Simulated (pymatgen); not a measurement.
# Reading strain from powder lines: CoPO₄

CoPO₄, monoclinic, space group Cc (No. 9); a = 8.452 Å, b = 5.219 Å, c = 8.758 Å and β = 108.3° (computed by DFT). Kinematic patterns for Cu Kα radiation (1.5418 Å), computed for this cell and for copies with all axes scaled by −2.0 % and +2.0 %.

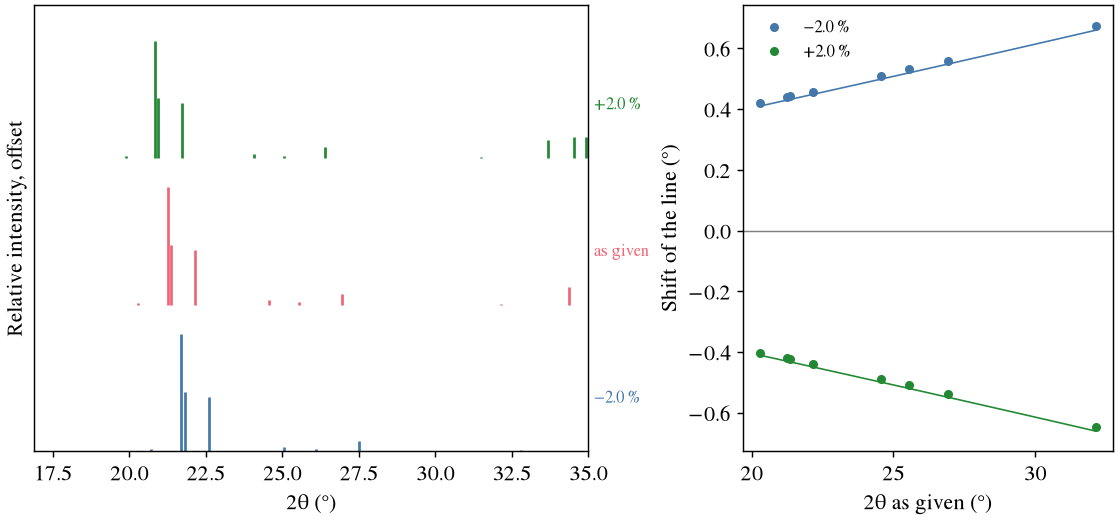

When every axis shrinks by 2.0 %, (110) at 20.30° moves by 0.42° and (112) at 32.14° by 0.67°. Differentiating Bragg's law gives Δ(2θ) = −2 tan θ · Δd/d (the curves on the right), so the same strain shifts lines at high angles most. That's why lattice constants are best taken from them. Whether CoPO₄ takes this structure at room conditions isn't tested here.

What the underlying runs cost (pymatgen, X-ray powder pattern, CoPO4): 3 runs, 1.5 s each, on 1 thread of Arm Neoverse V1, shared host.
